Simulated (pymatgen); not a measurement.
# X-ray powder lines of BaF₂

BaF₂ is cubic, space group Fm3̄m (No. 225). What is shown is a simulation from the crystal structure: X-rays of 1.39222 Å, from 10° to 120°, kinematic theory, B factors of 0.8 to 1.5 Å². Lines under 2 % of the strongest are left out. Each line is drawn as a peak 0.44° wide.

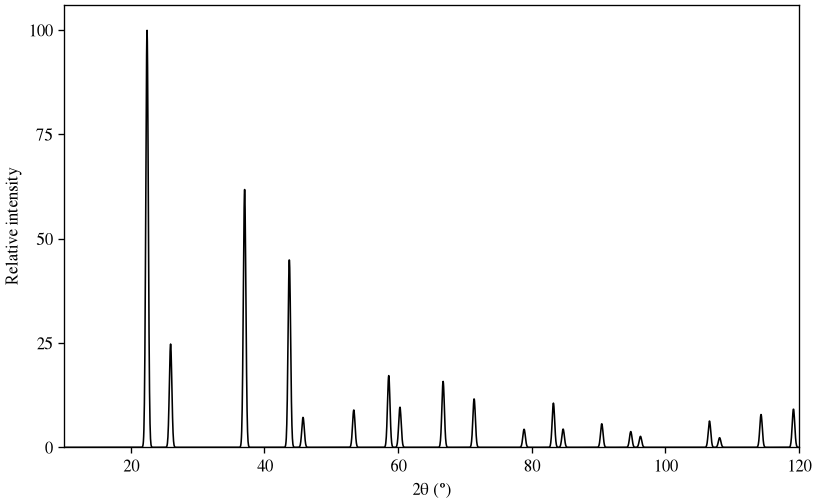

**What d belongs to the highest line, at 2θ = 22.43°?** d = λ / (2 sin θ) = 1.3922 / (2 × sin 11.215°) = 3.579 Å; the planes are (111).

**Where would the line at 43.72° stand with Co Kα radiation (1.79026 Å)?** The spacing stays at 1.869 Å, so sin θ = 1.79026 / (2 × 1.869) = 0.4789 and 2θ = 57.2°.

**The line at 43.72° is (311). How long is the edge of the cubic cell?** a = d√11 = 1.869 × 3.317 = 6.20 Å.

The run (pymatgen, X-ray powder pattern, BaF2) took 2.8 s on 1 thread of Arm Neoverse N1, shared host.
